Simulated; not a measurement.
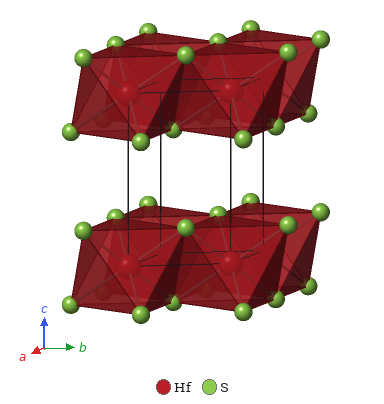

An orthographic polyhedral view of the structure, slightly off an axis. One conventional unit cell is framed, with atoms on its boundary repeated. Some neighbours outside the box are added.

What structure is drawn here?

- The stoichiometry is HfS$_{2}$.
- The structure has P-3m1 (No. 164) symmetry and a primitive hexagonal lattice.
- The structure is of the kind named cadmium iodide (CdI₂, 1T) type.
- Counting shared atoms by their share gives 1 Hf, 2 S, or 3 atoms.
- The polyhedra are HfS6 octahedra; they share edges.
- Around each Hf lie six S in an octahedral arrangement. Around each S lie three Hf in a trigonal pyramidal arrangement. Not all metal-metal contacts are counted.
- The bonds build HfS2 layers parallel to (001).

The cell started as a structure listed in the Materials Project. Earlier steps of the study may have refined or changed the cell and positions. An electronic-structure calculation with the program was run on it.

Cost: the PBEsol+D3(BJ) single point behind this (3 atoms in its input) needed 10 s of wall time on one thread of Arm Neoverse V2, with a peak memory of 0.41 GiB. The host was shared with other jobs. The program was a development build.
